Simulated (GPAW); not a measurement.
# The band structure of KBr

KBr in the cubic space group Pm3̄m; a = 4.043 Å. These bands were computed with LDA in GPAW (a plane-wave cutoff of 450 eV). Dots are the computed points. Zero is the top of the valence band.

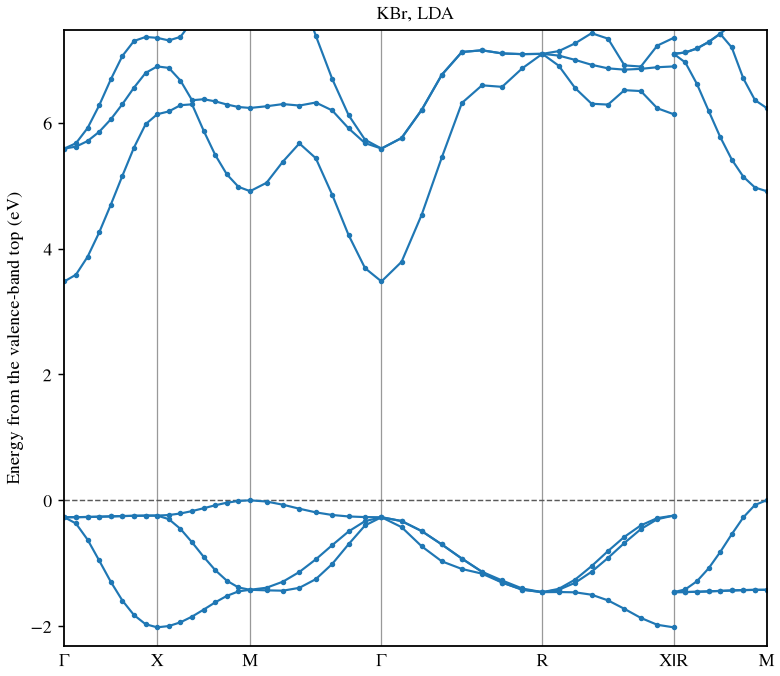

## Questions

1. Where on the path does the valence band peak?
2. Where does the lowest empty state lie?
3. Is the gap on this path direct, and how large is it?

## Answers

1. At M.
2. At Γ.
3. Indirect, 3.48 eV; the smallest vertical gap is 3.75 eV.

Gaps from LDA tend to fall short of measured ones, often by a third or more. Spin–orbit coupling isn't included. KBr normally takes another structure (Fm3̄m).

Wall times in the study that this comes from, which may hold more runs than are used here (GPAW, LDA, KBr, 2 atoms, cutoff 450 eV), all on 4 MPI ranks of Arm Neoverse V2, shared host:

| run | k-mesh | wall time |
| --- | --- | --- |
| SCF | 6×6×6 | 3.6 s |
| bands | – | 4.7 s |

Each time is that of one step. Some steps read the files of earlier runs, which need not all be listed here.
